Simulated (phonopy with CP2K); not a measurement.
# How the atoms of SiS₂ vibrate

SiS₂, tetragonal, space group I4̄2d (No. 122), with a = 5.371 Å and c = 8.618 Å. The arrows show how the atoms move in three of the vibrations at the zone centre; half a period later all arrows turn round. Modes computed with LDA in CP2K and phonopy by finite displacements in a 1 × 1 × 1 supercell (6 × 6 × 6 k-points for the unit cell).

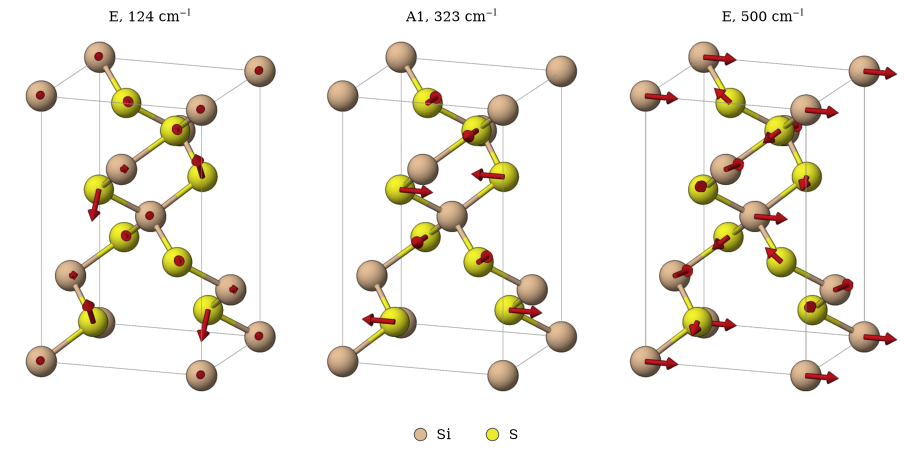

The E mode at 124 cm⁻¹ is twofold, so the motion can also point elsewhere; in it S has 95 % of the kinetic energy. The A1 mode at 323 cm⁻¹: only S atoms move. The E mode at 500 cm⁻¹ is twofold, so the motion can also point elsewhere; in it Si has 56 % of the kinetic energy.

Measured cost: 2.2 min on 4 threads of Intel Xeon Platinum 8375C at 2.90GHz (Ice Lake), shared host (CP2K, forces on displaced supercells, LDA, SiS2, 6 atoms, k-mesh 6×6×6, basis DZVP-MOLOPT-SR-GTH, supercell 1×1×1).
